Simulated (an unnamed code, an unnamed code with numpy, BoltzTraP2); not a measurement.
# What limits the mobility in RaF2

Aim: how strongly do carriers in RaF2 couple to the lattice, and what mobility can be expected?

Calculated with the unnamed code; DFT PBE, scalar-relativistic, plane waves, PseudoDojo norm-conserving pseudopotentials.

The database entry behind the starting cell is an old determination (1936), so it need not match the best structure at ambient conditions.

**1. Set-up**

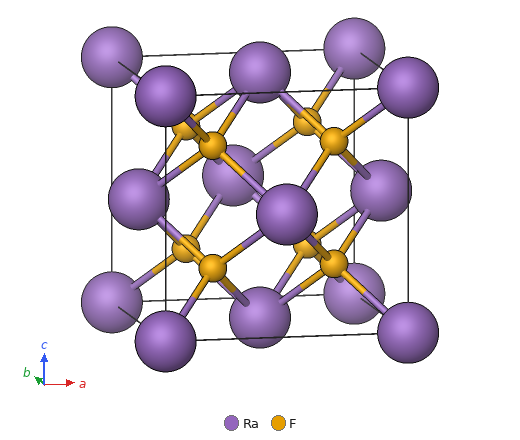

Start, viewed slightly off an axis; radium purple, fluorine orange. This picture shows the conventional cell, with its axes. Some periodic images of atoms are drawn too.

**2. The cell as tabulated**

The cell keeps its given size, so that the results do not carry the functional's error in volume. Symmetry or small forces leave the ions in place.

input.yaml reads:

```yaml
crystal:
  lattice:
    - [0.0, 3.184, 3.184]
    - [3.184, 0.0, 3.184]
    - [3.184, 3.184, 0.0]
  atoms:
    - { symbol: Ra, position: [0.0, 0.0, 0.0] }
    - { symbol: F, position: [0.25, 0.25, 0.25] }
    - { symbol: F, position: [0.75, 0.75, 0.75] }
kpoints:
  mp_grid: { grid: [6, 6, 6] }
hamiltonian:
  xc: pbe
  pseudopotentials: { kind: nc, accuracy: standard }
scf:
  occupations: { method: gaussian, width: 0.02 }
output:
  forces: true
  stress: true
  eigenvalues: true
  populations: true
```

Started as:

```sh
$ dft run input.yaml --threads 4 --pin off --max-ram 9216MiB --backend cpu --events-out ev --progress --plain --runs-dir out
```

Numbers of over 12 decimals in the logs are rounded to 6 here.

The log of the run:

```text
Engine: dft, x86_64-unknown-linux-gnu
Pseudopotentials: kind: nc
Pseudopotential: Ra, nc, valence charge 20, recommended cutoff 690 eV (normal), Ra.nc.paw
Pseudopotential: F, nc, valence charge 7, recommended cutoff 1142.878222 eV (normal), F.nc.paw (PseudoDojo's, or run here from an input of PseudoDojo's; its table is named by hamiltonian.pseudopotentials.accuracy)
Functional definition: PBE
[...]
k-point 1: bands = [... 13 lower, 3.9814, 4.7813, 4.9636, 4.9636, 11.8901, 14.8653, 14.8653, 16.6509]
  k-point 2: bands = [... 13 lower, 4.4302, 4.6059, 4.9801, 4.9801, 13.1960, 14.7652, 14.7652, 15.5292]
  k-point 15: bands = [... 13 lower, 4.7664, 4.7955, 4.8584, 4.9246, 12.5969, 14.9758, 15.6616, 16.2383]
--- Löwdin populations: 3 sites ---
  site symbol       q [e]
     0     Ra     19.0220
     1      F      7.4535
     2      F      7.4535
  spilling = 0.002085 (of n_electrons = 34.000000)
[key lines of the parts left out:]
SCF converged after 9 iterations
Free energy (F): -5203.247661 eV
Fermi energy:    8.168302 eV
P = ⅓ Tr σ = 1.7309 GPa (17.309 kbar)
```

The job ended after 1.6 s (4 threads of Intel Xeon Platinum 8375C at 2.90GHz (Ice Lake), shared host; peak memory 0.58 GiB).

Numbers from this step:

| Quantity | Value |
| --- | --- |
| free energy | -5203.2477 eV |
| pressure | 1.731 GPa |
| energy per atom | -1734.4159 eV |
| volume per atom | 21.52 Å³/atom |
| VBM k | 0.1667, 0.3333, -0.5 |
| CBM k | 0, 0, 0 |
| gap on the ground-state mesh | 6.113 eV |
| direct gap on the ground-state mesh | 6.254 eV |

At this level the gap is 6.11 eV on the k-mesh of the self-consistent run, which can miss the band edges.

**3. Curvature at the band edges**

The curvature is taken from levels at small steps around each extremum, in 13 directions and at two step lengths.

input.yaml, the sections that differ from step 2:

```yaml
scf:
  occupations: { method: gaussian, width: 0.01 }
  n_extra_bands: 9
output:
  eigenvalues: true
  eigenstates:
    kpoints:
      - [0.0, 0.0, 0.0]
      - [0.0, 0.004053995, 0.004053995]
      - [0.004053995, 0.0, 0.004053995]
      - [0.004053995, 0.004053995, 0.0]
      - [0.002866607, 0.002866607, 0.005733214]
      - [-0.002866607, 0.002866607, 0.0]
      - [0.002866607, 0.005733214, 0.002866607]
      - [-0.002866607, 0.0, 0.002866607]
      [... 98 more points cut here ...]
checkpoint:
  read: start.run
  write: ck
  compress: false
  write_wavefunctions: false
  write_every: 100000
# crystal, kpoints, hamiltonian: as in step 2
```

The log of the run:

```text
Warning: checkpoint.read: basis.xc_grid differs: saved 2, current 1 (points along each axis for each point of the dense box; where the key is left out runs that use forces, runs that use the stress, dielectric runs by a finite field, finite-displacement phonons, runs of phonons.displacement_patterns under a GGA or a meta-GGA, phonons by method: dfpt, dielectric runs by the response, runs on support functions, runs on [...]
[...]
--- Band table (eV; the first three rows and the last of 16) ---
  k-point 0: bands = [... 13 lower, 3.6975, 4.9708, 4.9708, 4.9708, 11.2246, 14.9650, 14.9650, 17.0630, ... 5 higher]
  k-point 1: bands = [... 13 lower, 3.9817, 4.7815, 4.9639, 4.9639, 11.8901, 14.8653, 14.8653, 16.6510, ... 5 higher]
  k-point 2: bands = [... 13 lower, 4.4304, 4.6061, 4.9803, 4.9803, 13.1961, 14.7652, 14.7652, 15.5293, ... 5 higher]
  k-point 15: bands = [... 13 lower, 4.7667, 4.7958, 4.8586, 4.9249, 12.5969, 14.9758, 15.6616, 16.2383, ... 5 higher]
[key lines of the parts left out:]
SCF converged after 3 iterations
Free energy (F): -5203.247662 eV
Fermi energy:    8.168372 eV
```

The job ended after 7.4 s (4 threads; peak memory 0.75 GiB).

This step gave:

```yaml
gap: 6.085 eV
least_direct_gap_at_the_extrema: 6.254 eV
```

Principal masses from central differences at 0.008 and 0.03 1/Å; none where several bands meet, where no mass tensor could be fitted or where the gap at the point is too small for a parabola. Band extrema:

| band | point | k1 | k2 | k3 | valleys in the zone | degeneracy | E - E_VBM (eV) | direct gap there (eV) | m1 (m_e) | m2 (m_e) | m3 (m_e) | DOS mass of one valley (m_e) | conductivity mass (m_e) | non-parabolicity (1/eV) |
| --- | --- | --- | --- | --- | --- | --- | --- | --- | --- | --- | --- | --- | --- | --- |
| conduction | Γ | 0 | 0 | 0 | 1 | 1 | 6.085 | 6.254 | 0.418 | 0.418 | 0.418 | 0.418 | 0.418 | - |
| valence | Γ-K 0.65 | 0 | 0.2439 | -0.2439 | 12 | 1 | 0 | 8.143 | 2.5 | 3.11 | 7.8 | 3.93 | 3.53 | - |

The refined gap is 6.085 eV, 28 meV under the value on the ground-state mesh, which misses an extremum. Spin–orbit coupling is left out, and with these heavy atoms it can move the edges and change the masses.

**4. Deformation potentials**

Levels of different cells share no zero. Differences between bands need none; single edges are taken against the potential at the nuclei and a deep semicore band.

This step: DFT PBE, scalar-relativistic, plane waves, PseudoDojo norm-conserving pseudopotentials (unnamed code with numpy post-processing).

Numbers from this step:

```yaml
bulk_modulus: 57.5 GPa
conduction_volume_potential: 1.169 eV, from the deepest semicore band
valence_volume_potential: 4.761 eV, from the deepest semicore band
c11: 84.8 GPa
c12: 43.8 GPa
c44: 22.6 GPa
effective_acoustic_potentials: 1.17 eV, electrons, as the scattering model takes them: the volume part, with a shear part where a uniaxial potential or b and d were obtained; below cubic symmetry the r.m.s. over the strain directions that were run, each counted once
volume_deformation_potential_of_the_gap: -3.593 eV, dE_gap/dlnV
pressure_coefficient_of_the_gap: 62.5 meV/GPa
```

Central differences at +-0.005; hydro per unit volume strain; trig: xy = yz = xz; mean over a degenerate set; potential at the nuclei: smooth potential under a Gaussian of 0.2 Å, mean over atoms; neither reference gives absolute potentials. Deformation, by row:

| strain | band | point | kx (Å⁻¹) | ky (Å⁻¹) | kz (Å⁻¹) | dE/d(strain), from the electrostatic potential at the nuclei (eV) | the same from the deepest semicore band (eV) | lowest branch less the mean (eV) | highest branch less the mean (eV) |
| --- | --- | --- | --- | --- | --- | --- | --- | --- | --- |
| hydro | conduction | Γ | 0 | 0 | 0 | -2.857 | 1.169 | - | - |
| hydro | valence | Γ-K 0.65 | 0 | 0.481 | -0.481 | 0.736 | 4.761 | - | - |
| zz | conduction | Γ | 0 | 0 | 0 | -2.853 | 1.165 | - | - |
| zz | valence | Γ-K 0.65 | 0 | 0.481 | -0.481 | 0.747 | 4.765 | - | - |
| zz | valence | Γ-K 0.65 | 0.481 | -0.481 | 0 | 0.719 | 4.737 | - | - |
| trig | conduction | Γ | 0 | 0 | 0 | 0.002 | 0 | - | - |
| trig | valence | Γ-K 0.65 | 0 | 0.481 | -0.481 | 0.936 | 0.935 | - | - |
| trig | valence | Γ-K 0.65 | -0.481 | 0 | -0.481 | -0.934 | -0.936 | - | - |

One per cent more volume, by uniform scaling, moves the gap of 6.08 eV by -36 meV.

**5. Zone-centre phonons and dielectric response**

The response to fields and displacements at Γ gives ε∞, the Born charges and the optical modes.

This step: DFT PBE, scalar-relativistic, plane waves, PseudoDojo norm-conserving pseudopotentials (unnamed code).

input.yaml, the sections that differ from step 3:

```yaml
scf:
  occupations: { method: fixed }
output:
  eigenvalues: true
phonons:
  method: dfpt
  dielectric: true
  rigid_motions: translations
# crystal, kpoints, hamiltonian: as in step 3
# checkpoint: removed
```

The log of the run:

```text
[...]
Crystal: 3 atoms, lattice volume = 64.558 Å³
Basis set: ecut = 1142.878222 eV, 5769 PW (Γ), exchange–correlation on 100×100×100 points (8 copies of the dense FFT grid, shifted against one another)
Bands: 21, of which v1, the nominal top of the filled ones, is band 17 counted from 1 (16 counted from 0)
Symmetry: 48 space group operations
k-points: 46 of 216 (irreducible under 4 space group operations, time reversal used)
[...]
optical modes at Γ + LO–TO along q̂ = [1.0000, 0.0000, 0.0000]:
      ω (cm⁻¹)  modes    IR ((D/Å)²/amu)
[...]
optical modes at Γ + LO–TO along q̂ = [0.0000, 1.0000, 0.0000]:
      ω (cm⁻¹)  modes    IR ((D/Å)²/amu)
[...]
310.00      1             4.9205
  optical modes at Γ + LO–TO along q̂ = [0.0000, 0.0000, 1.0000]:
      ω (cm⁻¹)  modes    IR ((D/Å)²/amu)
        166.95      2             9.8410
        229.03      3             0.0000
        310.00      1             4.9205
[key lines of the parts left out:]
SCF converged after 11 iterations
Free energy (F): -5203.247661 eV
Fermi energy:    5.112083 eV
```

Elapsed: 26 s, on 4 threads; peak memory 1.5 GiB.

This step gave:

```yaml
vbm_k: 0.1667, 0.3333, -0.1667
point_group: m-3m
```

ε∞:

```
2.38 0.00 0.00
0.00 2.38 0.00
0.00 0.00 2.38
```

ε₀ (ions relaxed, fixed cell):

```
8.22 0.00 0.00
0.00 8.22 0.00
0.00 0.00 8.22
```

Born charge (rows field, columns displacement) (e), principal values of the symmetric part by kind of site:

| atom | atoms with these values | low | middle | high | mean |
| --- | --- | --- | --- | --- | --- |
| Ra1 | 1 | 2.63 | 2.63 | 2.63 | 2.63 |
| F2 | 2 | -1.32 | -1.32 | -1.32 | -1.32 |

In full for Ra1:

```
2.63 0.00 0.00
0.00 2.63 0.00
0.00 0.00 2.63
```

Transverse modes. Infrared lines, with heights relative to the strongest:

| position (cm⁻¹) | label | IR intensity ((D/A)^2/amu), degenerate modes summed, relative |
| --- | --- | --- |
| 167 | T1u | 100 |
| 229 | T2g | 0.0 |

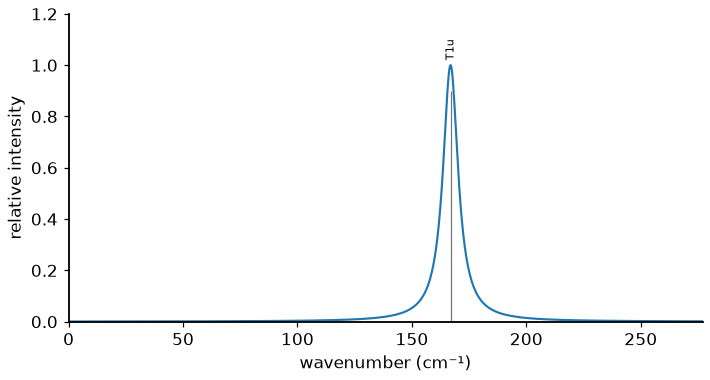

The infrared spectrum, broadened with Lorentzians of width 8 cm⁻¹; bars mark the lines.

No LO-TO term; unit eigenvectors of the mass-weighted matrix. The modes at Γ (shares of kinetic energy by element, %):

| mode | frequency (cm⁻¹) | symmetry | Ra % | F % |
| --- | --- | --- | --- | --- |
| 1 | 0.0 | T1u | 86 | 14 |
| 2 | 0.0 | T1u | 86 | 14 |
| 3 | 0.0 | T1u | 86 | 14 |
| 4 | 166.9 | T1u | 14 | 86 |
| 5 | 166.9 | T1u | 14 | 86 |
| 6 | 166.9 | T1u | 14 | 86 |
| 7 | 229.0 | T2g | 0 | 100 |
| 8 | 229.0 | T2g | 0 | 100 |
| 9 | 229.0 | T2g | 0 | 100 |

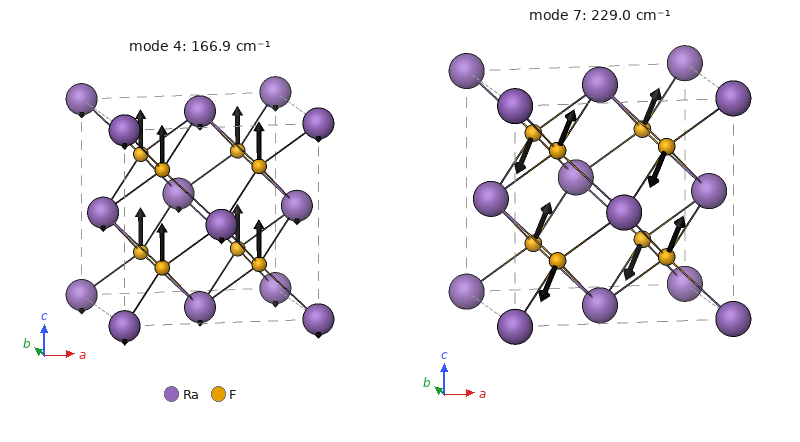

Displacement patterns of modes 4 and 7 at Γ; arrows are exaggerated. Some periodic images of atoms are drawn too.

The ions raise the dielectric constant from 2.38 to 8.22, as means over the axes. At Γ itself the modes leave out the LO-TO term; with it the longitudinal polar modes lie above their transverse partners.

**6. Polaron and mobility models**

The masses and dielectric data now enter closed formulas: Feynman's polaron for polar coupling.

This step: DFT PBE, scalar-relativistic, plane waves, PseudoDojo norm-conserving pseudopotentials (unnamed code with numpy post-processing).

This step gave:

| Property | Result |
| --- | --- |
| electron hydrogenic level | 84.3 meV, effective-mass donor or acceptor, conductivity mass and static constant |
| electron bohr radius | 10.4 Å |

Isotropic Froehlich model, one effective LO mode; binding, v, w, mass and radius near 0 K, while the mobility takes v and w at 300 K. Polarons, by row:

| carrier | Froehlich alpha | alpha hw (meV) | Feynman binding energy (meV) | v | w | model mass v²/w² (band masses) | radius (Å) | Hellwarth mobility at 300 K (cm²/Vs) |
| --- | --- | --- | --- | --- | --- | --- | --- | --- |
| electron | 3.62 | 139 | 148 | 3.53 | 2.38 | 2.19 | 19.3 | 10.8 |
| hole | 11.1 | 427 | 619 | 15.9 | 1.15 | 190 | 2.19 | 0.0797 |

Polar modes alone. The electron mobility, Hellwarth polaron by temperature:

| temperature (K) | electron mobility, Hellwarth polaron (cm²/Vs) |
| --- | --- |
| 100 | 103 |
| 200 | 17.9 |
| 300 | 10.8 |
| 400 | 8.65 |

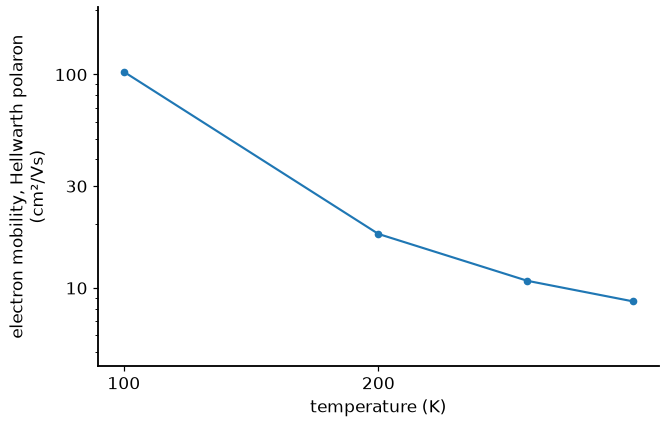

Electron mobility, Hellwarth polaron against temperature.

Polar modes alone. Hole mobility, Hellwarth polaron against temperature:

| temperature (K) | hole mobility, Hellwarth polaron (cm²/Vs) |
| --- | --- |
| 100 | 6.34 |
| 200 | 0.292 |
| 300 | 0.0797 |
| 400 | 0.0458 |

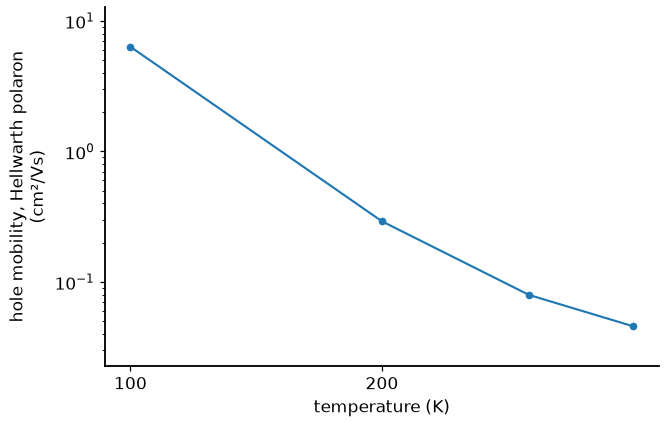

Hole mobility, Hellwarth polaron, plotted against temperature.

Formulas: α = (e²/4πε₀ħ)(1/ε∞ − 1/ε₀)√(m/2ħω) with the density-of-states mass of one valley; Feynman's variational v and w at temperature (Ōsaka), with Hellwarth's mobility on the conductivity mass; acoustic rate ∝ D² kT g(E)/C; Brooks–Herring impurities; elastic rates added at each energy, and the polar term solved with its in-scattering on Rode's ladder of energies E ± ħω; hydrogenic level 13.6 eV · m/ε₀² on the conductivity mass.

The models took:

| Quantity | Value |
| --- | --- |
| masses from | DFT PBE, scalar-relativistic, plane waves, PseudoDojo norm-conserving pseudopotentials  |
| coupling from | DFT PBE, scalar-relativistic, plane waves, PseudoDojo norm-conserving pseudopotentials  |
| ε∞ | 2.383  |
| ε static | 8.215  |
| LO energy | 38.44 meV, effective (Hellwarth-Biaggio B) |
| longitudinal modulus | 86.5 GPa |
| potential reference | deepest semicore band  |
| electron DOS mass | 0.418 m_e, one valley and band |
| electron conductivity mass | 0.418 m_e |
| electron valleys or bands | 1  |
| hole DOS mass | 3.93 m_e, one valley and band |
| hole conductivity mass | 3.53 m_e |
| hole valleys or bands | 12  |

**7. Results**

| Item | Value |
| --- | --- |
| electron polaron | α = 3.62, binding 148 meV, Hellwarth mobility (polar modes) 10.8 cm²/Vs at 300 K |
| hole polaron | α = 11.1, binding 619 meV, Hellwarth mobility (polar modes) 0.0797 cm²/Vs at 300 K |
| electron hydrogenic level | 84.3 meV, effective-mass donor or acceptor, conductivity mass and static constant |
| electron bohr radius | 10.4 Å |

What this shows: The electron couples with intermediate strength. The hole couples strongly (α over 6): the continuum model fails near the lattice spacing, and a small polaron is likely. No relaxation-time mobility is given for the electron: its polar coupling is too strong for a scattering picture. No relaxation-time mobility is given for the hole: its polar coupling is too strong for a scattering picture. The continuum model cannot tell whether a carrier traps itself on a few atoms, as holes do in many halides and oxides. The polaron radius of the hole lies under the size of the cell, where the continuum picture fails. These are closed-form models on parabolic, isotropic bands, good for trends. They leave out intervalley, optical deformation and piezoelectric scattering, so where polar coupling is weak the mobilities can be several times too high, for holes up to ten times. Semilocal functionals usually give gaps that are too small, and light masses that are too light along with them. Spin–orbit coupling is left out, which can shift and split bands of the heavier elements. The cell is held at the given size, where this functional leaves a pressure of 1.7 GPa; gaps, masses and elastic constants belong to that cell.

[Launcher and loader lines and one remark on files are left out of these logs.]

[Logs are printed without paths, hosts, clocks, repeated set-up lines and the standing remarks that a program may print on its own settings, such as how far it seeks lower states.]

[Hosts, paths, dates, database ids (printed as entryN), source tags and the programs' standing remarks are cut or masked in the printed files.]
